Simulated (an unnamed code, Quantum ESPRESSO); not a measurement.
# BaO (Fm-3m): third-order response, part 2 of 3

Aim: Raman and infrared lines of BaO (Fm-3m).

Quantum ESPRESSO 8.0 development, patched; DFT LDA, scalar-relativistic, plane waves, PseudoDojo norm-conserving pseudopotentials.

So far. Step 2 (A first look): A gap of 1.8 eV opens on this mesh, so the crystal is taken as an insulator; the start stands at -2.1 GPa. Step 4 (Self-consistent run for the response): The cell stands at -0.009 GPa, close enough for phonons. The relaxed cell has a = 5.452 Å (conventional setting).

The database entry behind the starting cell differs from later determinations by our own check (about 0.7 % short), so it need not match the best structure at ambient conditions.

## Step 5: Linear response at Γ

At q = 0 one unit cell holds all displacements; symmetry groups them into irreducible representations that are solved one by one. The response to a field gives ε∞ and the Born charges, which polar modes need. Third-order response adds the Raman tensors.

ph.in reads:

```
phonons
&INPUTPH
  prefix = 'x'
  outdir = './tmp'
  fildyn = 'g.dyn'
  tr2_ph = 1.0d-18
  epsil  = .true.
  lraman = .true.
  elop   = .true.
/
0.000000000000 0.000000000000 0.000000000000
```

Started as:

```console
> OMP_NUM_THREADS=1 mpirun -n 4 ph.x -nk 4 -in ph.in > ph.out
```

Log:

```text
[banners, grids, parts of the stress and lines that vanish by symmetry left out]
[banner, memory and clock lines left out]
Program PHONON v.8.0dev

     Dynamical matrices for q-points given in input
     (   1q-points):
       N         xq(1)         xq(2)         xq(3)
       1   0.000000000   0.000000000   0.000000000

     ./tmp/x.save/

     IMPORTANT: XC functional enforced from input :
     Exchange-correlation= PW
                           (   1   4   0   0   0   0   0)
     Any further DFT definition will be discarded
     Please, verify this is what you really want

     G-vector sticks info

     Reading collected, re-writing distributed wavefunctions in ./tmp/

     Number and degeneracy of irreps per q-point
       N         xq(1)         xq(2)         xq(3)   N irreps
       1   0.000000000   0.000000000   0.000000000       2
        3   3

     Calculation of q =    0.0000000   0.0000000   0.0000000

     phonons

     bravais-lattice index     =            0
     lattice parameter (alat)  =       7.2851  a.u.
     unit-cell volume          =     273.3910 (a.u.)^3
     number of atoms/cell      =            2
     number of atomic types    =            2
     kinetic-energy cut-off    =      84.0000  Ry
     charge density cut-off    =     336.0000  Ry
     convergence threshold     =      1.0E-18
     beta                      =       0.7000
     number of iterations used =            4
     Exchange-correlation= PW
                           (   1   4   0   0   0   0   0)

     celldm(1)=    7.28506  celldm(2)=    0.00000  celldm(3)=    0.00000
     celldm(4)=    0.00000  celldm(5)=    0.00000  celldm(6)=    0.00000

     crystal axes: (cart. coord. in units of alat)
               a(1) = ( -0.7071  0.0000  0.7071 )
               a(2) = (  0.0000  0.7071  0.7071 )
               a(3) = ( -0.7071  0.7071  0.0000 )

     reciprocal axes: (cart. coord. in units 2 pi/alat)
               b(1) = ( -0.7071 -0.7071  0.7071 )
               b(2) = (  0.7071  0.7071  0.7071 )
               b(3) = ( -0.7071  0.7071 -0.7071 )

     Atoms inside the unit cell:

     Cartesian axes

     site n.  atom      mass           positions (alat units)
        1  Ba    137.3270   tau(    1) = (    0.00000    0.00000    0.00000  )
        2  O      15.9990   tau(    2) = (   -0.70711    0.70711    0.70711  )

     Computing dynamical matrix for
                    q = (   0.0000000   0.0000000   0.0000000 )

     49 Sym.Ops. (with q -> -q+G )

     G cutoff =  451.6954  (  28475 G-vectors)     FFT grid: ( 45, 45, 45)
     number of k points=    72
                       cart. coord. in units 2pi/alat
        k(    1) = (   0.0000000   0.0000000   0.0000000), wk =   0.0011574
        k(    2) = (  -0.0589256   0.0589256  -0.0589256), wk =   0.0092593
        k(    3) = (  -0.1178511   0.1178511  -0.1178511), wk =   0.0092593
        [... further k-points left out ...]

     PseudoPot. # 1 for Ba read from file:
     ./pseudo/Ba.upf
     Pseudo is Norm-conserving + core correction, Zval = 10.0

     PseudoPot. # 2 for O  read from file:
     ./pseudo/O.upf
     Pseudo is Norm-conserving + core correction, Zval =  6.0

     Mode symmetry, O_h (m-3m)  point group:

     Electric field:
     Dielectric constant
     Born effective charges as d Force / d E
     Raman tensor
     Electro-optic tensor

     Atomic displacements:
     There are    2 irreducible representations

     Representation     1      3 modes -  To be done

     Representation     2      3 modes -  To be done

     Alpha used in Ewald sum =   2.8000

     Electric Fields Calculation

     The passes end when |ddv_scf|^2 is under  6.1E-20 (on this mesh; tr2_ph alone asks  1.0E-18)

      iter #   1   av.it.:   7.2
      thresh= 1.000E-02 alpha_mix =  0.700 |ddv_scf|^2 =  6.120E-08

      [... iterations left out ...]
      iter #   8   av.it.:  13.4
      thresh= 3.304E-10 alpha_mix =  0.700 |ddv_scf|^2 =  1.396E-20

     End of electric fields calculation

          Dielectric constant in cartesian axis

          (       4.328537343       0.000000000      -0.000000000 )
          (       0.000000000       4.328537343       0.000000000 )
          (      -0.000000000       0.000000000       4.328537343 )

          Effective charges (d Force / dE) in cartesian axis without acoustic sum rule applied (asr)

           atom    1  Ba    Mean Z*:        2.79641
      Ex  (        2.79641        0.00000        0.00000 )
      Ey  (        0.00000        2.79641       -0.00000 )
      Ez  (        0.00000       -0.00000        2.79641 )
           atom    2  O     Mean Z*:       -2.79647
      Ex  (       -2.79647        0.00000        0.00000 )
      Ey  (        0.00000       -2.79647        0.00000 )
      Ez  (        0.00000       -0.00000       -2.79647 )

          Effective charges Sum: Mean:       -0.00006
             -0.00006        0.00000        0.00000
              0.00000       -0.00006       -0.00000
              0.00000        0.00000       -0.00006

          Effective charges (d Force / dE) in cartesian axis with asr applied:
           atom    1  Ba    Mean Z*:        2.79644
      E*x (        2.79644       -0.00000       -0.00000 )
      E*y (       -0.00000        2.79644       -0.00000 )
      E*z (        0.00000       -0.00000        2.79644 )
           atom    2  O     Mean Z*:       -2.79644
      E*x (       -2.79644        0.00000        0.00000 )
      E*y (        0.00000       -2.79644        0.00000 )
      E*z (       -0.00000        0.00000       -2.79644 )

     Calling punch_plot_e
     Writing on file  drho

     Computing Pc [DH,Drho] |psi>

     Derivative coefficient:  0.001000    Threshold: 1.00E-12
     Message from routine dhdrhopsi:
     some bands at k + dk did not converge to eth_ns: the Raman tensors may be inaccurate, compare with a run at another eth_ns or dek
     Non-scf  u_k: avg # of iterations = 18.2
     Non-scf Du_k: avg # of iterations = 30.7

          Dielectric constant from finite-differences

          (       4.328555616       0.000000000      -0.000000000 )
          (       0.000000000       4.328555616       0.000000000 )
          (      -0.000000000       0.000000000       4.328555616 )

              Electro-optic tensor is defined as
            the derivative of the dielectric tensor
              with respect to one electric field
                 units are Rydberg a.u.

            to obtain the static chi^2 multiply by 1/2

            to convert to pm/Volt multiply per 2.7502

          Electro-optic tensor in cartesian axis:

          (      -0.000000000       0.000000000       0.000000000 )
          (      -0.000000000       0.000000000      -0.000000000 )
          (      -0.000000000      -0.000000000      -0.000000000 )

          (      -0.000000000       0.000000000      -0.000000000 )
          (      -0.000000000       0.000000000      -0.000000000 )
          (      -0.000000000      -0.000000000       0.000000000 )

          (      -0.000000000      -0.000000000       0.000000000 )
          (      -0.000000000      -0.000000000      -0.000000000 )
          (      -0.000000000       0.000000000       0.000000000 )

          Electro-optic tensor: contribution #   1

          (       0.000000000       0.000000000      -0.000000000 )
          (       0.000000000       0.000000000      -0.000000000 )
          (      -0.000000000      -0.000000000      -0.000000000 )

          (      -0.000000000       0.000000000      -0.000000000 )
          (      -0.000000000       0.000000000      -0.000000000 )
          (      -0.000000000      -0.000000000       0.000000000 )

          (       0.000000000      -0.000000000       0.000000000 )
          (      -0.000000000      -0.000000000      -0.000000000 )
          (       0.000000000      -0.000000000       0.000000000 )

          Electro-optic tensor: contribution #   2

          (      -0.000000000       0.000000000       0.000000000 )
          (       0.000000000       0.000000000      -0.000000000 )
          (      -0.000000000      -0.000000000       0.000000000 )

          (      -0.000000000      -0.000000000       0.000000000 )
          (       0.000000000       0.000000000       0.000000000 )
          (      -0.000000000       0.000000000      -0.000000000 )

          (       0.000000000       0.000000000      -0.000000000 )
          (      -0.000000000       0.000000000      -0.000000000 )
          (      -0.000000000       0.000000000      -0.000000000 )

     Computing Second order response

      iter #   1   av.it.:  10.4
      thresh= 1.000E-02 alpha_mix =  0.700 |ddv_scf|^2 =  4.063E-06

      [... iterations left out ...]
      iter #  10   av.it.:  13.1
      thresh= 3.619E-11 alpha_mix =  0.700 |ddv_scf|^2 =  9.659E-21

          Raman tensor (au^-1) in cartesian axis

           atom      1
          (       0.000000000      -0.000000000      -0.000000000 )
          (       0.000000000      -0.000000000      -0.000000000 )
          (       0.000000000       0.000000000      -0.000000000 )

          (       0.000000000      -0.000000000      -0.000000000 )
          (       0.000000000       0.000000000      -0.000000000 )
          (      -0.000000000      -0.000000000       0.000000000 )

          (       0.000000000       0.000000000       0.000000000 )
          (       0.000000000      -0.000000000       0.000000000 )
          (       0.000000000       0.000000000      -0.000000000 )

           atom      2
          (       0.000000000       0.000000000      -0.000000000 )
          (       0.000000000       0.000000000       0.000000000 )
          (       0.000000000      -0.000000000       0.000000000 )

          (       0.000000000       0.000000000       0.000000000 )
          (       0.000000000       0.000000000       0.000000000 )
          (       0.000000000       0.000000000       0.000000000 )

          (       0.000000000      -0.000000000      -0.000000000 )
          (      -0.000000000      -0.000000000      -0.000000000 )
          (      -0.000000000      -0.000000000      -0.000000000 )

     Raman tensor (A^2)

     atom #    1    pol.  1
      0.147880190867E-21     -0.897377383134E-21     -0.251218155570E-21
      0.148474087216E-22     -0.194204106079E-21     -0.612307135679E-21
      0.546978537304E-21      0.489964487813E-21     -0.612307135679E-21
     atom #    1    pol.  2
      0.338520918853E-22     -0.688325868334E-21     -0.103041016528E-20
      0.223898923522E-21      0.946076883741E-21     -0.198064432346E-20
[...]
atom #    1    pol.  3
[...]
atom #    2    pol.  1
[...]
atom #    2    pol.  2
[...]
atom #    2    pol.  3
[...]
-0.220691883238E-20     -0.387933095078E-20     -0.496497347651E-21

     Representation #   1 modes #   1   2   3

     Self-consistent Calculation

     The passes end when |ddv_scf|^2 is under  6.1E-20 (on this mesh; tr2_ph alone asks  1.0E-18)

      iter #   1   av.it.:   7.3
      thresh= 1.000E-02 alpha_mix =  0.700 |ddv_scf|^2 =  4.651E-07

      [... iterations left out ...]
      iter #   8   av.it.:  13.6
      thresh= 2.513E-10 alpha_mix =  0.700 |ddv_scf|^2 =  3.179E-20

     End of self-consistent calculation

     Convergence has been achieved

     Representation #   2 modes #   4   5   6

     Self-consistent Calculation

     The passes end when |ddv_scf|^2 is under  6.1E-20 (on this mesh; tr2_ph alone asks  1.0E-18)

      iter #   1   av.it.:   7.3
      thresh= 1.000E-02 alpha_mix =  0.700 |ddv_scf|^2 =  1.680E-07

      [... iterations left out ...]
      iter #   8   av.it.:  13.4
      thresh= 1.447E-10 alpha_mix =  0.700 |ddv_scf|^2 =  1.847E-20

     End of self-consistent calculation

     Convergence has been achieved

     Number of q in the star =    1
     List of q in the star:
          1   0.000000000   0.000000000   0.000000000

          Dielectric constant in cartesian axis

          (       4.328537343       0.000000000      -0.000000000 )
          (       0.000000000       4.328537343       0.000000000 )
          (      -0.000000000       0.000000000       4.328537343 )

          Effective charges (d Force / dE) in cartesian axis without acoustic sum rule applied (asr)

           atom    1  Ba    Mean Z*:        2.79641
      Ex  (        2.79641        0.00000        0.00000 )
      Ey  (        0.00000        2.79641       -0.00000 )
      Ez  (        0.00000       -0.00000        2.79641 )
           atom    2  O     Mean Z*:       -2.79647
      Ex  (       -2.79647        0.00000        0.00000 )
      Ey  (        0.00000       -2.79647        0.00000 )
      Ez  (        0.00000       -0.00000       -2.79647 )

          Effective charges Sum: Mean:       -0.00006
             -0.00006        0.00000        0.00000
              0.00000       -0.00006       -0.00000
              0.00000        0.00000       -0.00006

          Effective charges (d Force / dE) in cartesian axis with asr applied:
           atom    1  Ba    Mean Z*:        2.79644
      E*x (        2.79644       -0.00000       -0.00000 )
      E*y (       -0.00000        2.79644       -0.00000 )
      E*z (        0.00000       -0.00000        2.79644 )
           atom    2  O     Mean Z*:       -2.79644
      E*x (       -2.79644        0.00000        0.00000 )
      E*y (        0.00000       -2.79644        0.00000 )
      E*z (       -0.00000        0.00000       -2.79644 )

     Diagonalizing the dynamical matrix

     q = (    0.000000000   0.000000000   0.000000000 )

 **************************************************************************
     freq (    1) =       0.021478 [THz] =       0.716415 [cm-1]
     freq (    2) =       0.021478 [THz] =       0.716415 [cm-1]
     freq (    3) =       0.021478 [THz] =       0.716415 [cm-1]
     freq (    4) =       2.935438 [THz] =      97.915673 [cm-1]
     freq (    5) =       2.935438 [THz] =      97.915673 [cm-1]
     freq (    6) =       2.935438 [THz] =      97.915673 [cm-1]
 **************************************************************************

     Mode symmetry, O_h (m-3m)  point group:

     freq (   1-   3) =          0.7  [cm-1]   --> T_1u G_15  G_4- I
     freq (   4-   6) =         97.9  [cm-1]   --> T_1u G_15  G_4- I
```

Hardware: 4 MPI ranks of Arm Neoverse V2, shared host.

Numbers from this step:

* miss of the charge sum rule: 6.00e-5 e
* largest acoustic frequency at the zone centre before the sum rule: 0.72 cm⁻¹
* highest optical zone-centre mode (no LO-TO term): 97.92 cm⁻¹
* lowest optical zone-centre mode: 97.92 cm⁻¹
* mean high-frequency dielectric constant: 4.329
* largest Born charge in size (third of the trace): 2.796 e

Born charge (rows field, columns displacement), before the sum rule (e), principal values of the symmetric part by kind of site:

```
atom  atoms with these values    low  middle   high   mean
 Ba1                        1   2.80    2.80   2.80   2.80
  O2                        1  -2.80   -2.80  -2.80  -2.80
```

In full for Ba1:

```
2.80 0.00 0.00
0.00 2.80 0.00
0.00 0.00 2.80
```

High-frequency dielectric tensor:

```
4.33 0.00 0.00
0.00 4.33 0.00
0.00 0.00 4.33
```

The acoustic modes at Γ come out as far as 0.7 cm⁻¹ from zero, where they should vanish, a small numerical error; the Born charges miss their sum rule by 6.0e-5 e, which is good.

## Step 6: Zone-centre analysis

A rigid shift of the crystal must cost nothing, but grids and finite bases break this; the acoustic sum rule is imposed before the matrix is diagonalised again. With Born charges the intensities follow, and the static dielectric tensor.

dynmat.in reads:

```
&INPUT
  fildyn = 'g.dyn'
  asr    = 'simple'
  fileig = 'dynmat.eig'
  lperm  = .true.
/
```

Started as:

```console
> dynmat.x -in dynmat.in > dynmat.out
```

Log:

```text
[banner, memory and clock lines left out]
Program DYNMAT v.8.0dev

     Reading Dynamical Matrix from file g.dyn
     ...Force constants read
     ...epsilon and Z* read
     ...Raman cross sections read
     A direction for q was not specified:TO-LO splitting will be absent

     Polarizability (A^3 units)
     multiply by 0.474043 for Clausius-Mossotti correction (not under assume_isolated = 'mt')
        10.730776    0.000000   -0.000000
         0.000000   10.730776    0.000000
        -0.000000    0.000000   10.730776

     IR activities are in (D/A)^2/amu units

# mode   [cm-1]    [THz]      IR
    1     -0.00   -0.0000    0.0000
    2      0.00    0.0000    0.0000
    3      0.00    0.0000    0.0000
    4     97.89    2.9348   12.5906
    5     97.89    2.9348   12.5906
    6     97.89    2.9348   12.5906

Electronic dielectric permittivity tensor (relative, adimensional)
         4.328537    0.000000   -0.000000
         0.000000    4.328537    0.000000
        -0.000000    0.000000    4.328537

 ... with zone-center polar mode contributions
        73.494819    0.000000    0.000000
         0.000000   73.494819    0.000000
         0.000000    0.000000   73.494819
```

This step gave:

| Item | Value |
| --- | --- |
| highest optical zone-centre mode (no LO-TO term) | 97.89 cm⁻¹ |
| lowest optical zone-centre mode | 97.89 cm⁻¹ |
| mean static dielectric constant | 73.49 |

Unit eigenvectors of the mass-weighted matrix after the sum rule; no LO-TO term. Modes at Γ, with each element's share of the kinetic energy:

| mode | frequency (cm⁻¹) | symmetry | Ba % | O % |
| --- | --- | --- | --- | --- |
| 1 | 0.0 | acoustic | 90 | 10 |
| 2 | 0.0 | acoustic | 90 | 10 |
| 3 | 0.0 | acoustic | 90 | 10 |
| 4 | 97.9 | T1u | 10 | 90 |
| 5 | 97.9 | T1u | 10 | 90 |
| 6 | 97.9 | T1u | 10 | 90 |

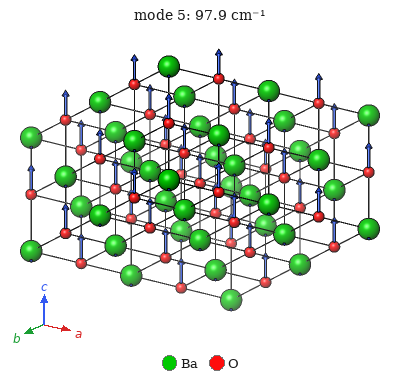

Displacement patterns of mode 5 at Γ; arrows are exaggerated. 2×2×1 conventional cells are drawn. Some periodic images of atoms are drawn too.

Degenerate modes summed, no LO-TO term. Infrared lines, with heights relative to the strongest:

```csv
position (cm⁻¹),lines merged,label,"IR intensity, relative"
98,3,T1u,100
```

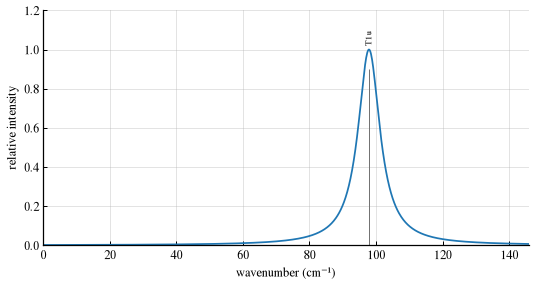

The infrared spectrum, broadened with Lorentzians of width 8 cm⁻¹; bars mark the lines.

Static dielectric tensor (ions relaxed, fixed cell):

```
73.49  0.00  0.00
 0.00 73.49  0.00
 0.00  0.00 73.49
```

The rule moves no optical mode by more than 0.1 cm⁻¹.

## Step 7: Sum rules set otherwise (asr crystal)

The rule can be imposed in more than one way; the choices should agree where the raw error is small.

dynmat.in reads:

```
&INPUT
  fildyn = 'g.dyn'
  asr    = 'crystal'
  fileig = 'dynmat.eig'
  lperm  = .true.
/
```

Started as:

```console
> dynmat.x -in dynmat.in > dynmat.out
```

Log:

```text
[banner, memory and clock lines left out]
Program DYNMAT v.8.0dev

     Reading Dynamical Matrix from file g.dyn
     ...Force constants read
     ...epsilon and Z* read
     ...Raman cross sections read
     Acoustic Sum Rule: || Z*(ASR) - Z*(orig)|| =    6.849568E-05
     Acoustic Sum Rule: ||dyn(ASR) - dyn(orig)||=    8.182666E-06
     A direction for q was not specified:TO-LO splitting will be absent

     Polarizability (A^3 units)
     multiply by 0.474043 for Clausius-Mossotti correction (not under assume_isolated = 'mt')
        10.730776    0.000000   -0.000000
         0.000000   10.730776    0.000000
        -0.000000    0.000000   10.730776

     IR activities are in (D/A)^2/amu units

# mode   [cm-1]    [THz]      IR
    1     -0.00   -0.0000    0.0000
    2     -0.00   -0.0000    0.0000
    3      0.00    0.0000    0.0000
    4     97.90    2.9350   12.5906
    5     97.90    2.9350   12.5906
    6     97.90    2.9350   12.5906

Electronic dielectric permittivity tensor (relative, adimensional)
         4.328537    0.000000   -0.000000
         0.000000    4.328537    0.000000
        -0.000000    0.000000    4.328537

 ... with zone-center polar mode contributions
        73.484921   -0.000000    0.000000
        -0.000000   73.484921    0.000000
         0.000000    0.000000   73.484921
```

Read from the output:

| Property | Result |
| --- | --- |
| highest optical zone-centre mode (no LO-TO term) | 97.9 cm⁻¹ |
| lowest optical zone-centre mode | 97.9 cm⁻¹ |
| mean static dielectric constant | 73.48 |

Zone-centre frequencies as printed; negative means imaginary. Modes:

```csv
mode,frequency (cm⁻¹)
1,0
2,0
3,0
4,97.9
5,97.9
6,97.9
```

Against the first rule no mode moves by more than 0.1 cm⁻¹.

(Part 2 of 3 ends here.)

[Host names and launcher messages were left out of these logs when they were recorded.]

[Logs are printed without paths, hosts, clocks, repeated set-up lines and the standing remarks that a program may print on its own settings, such as how far it seeks lower states.]

[Hosts, paths, dates, database ids (printed as entryN), source tags and the programs' standing remarks are cut or masked in the printed files.]
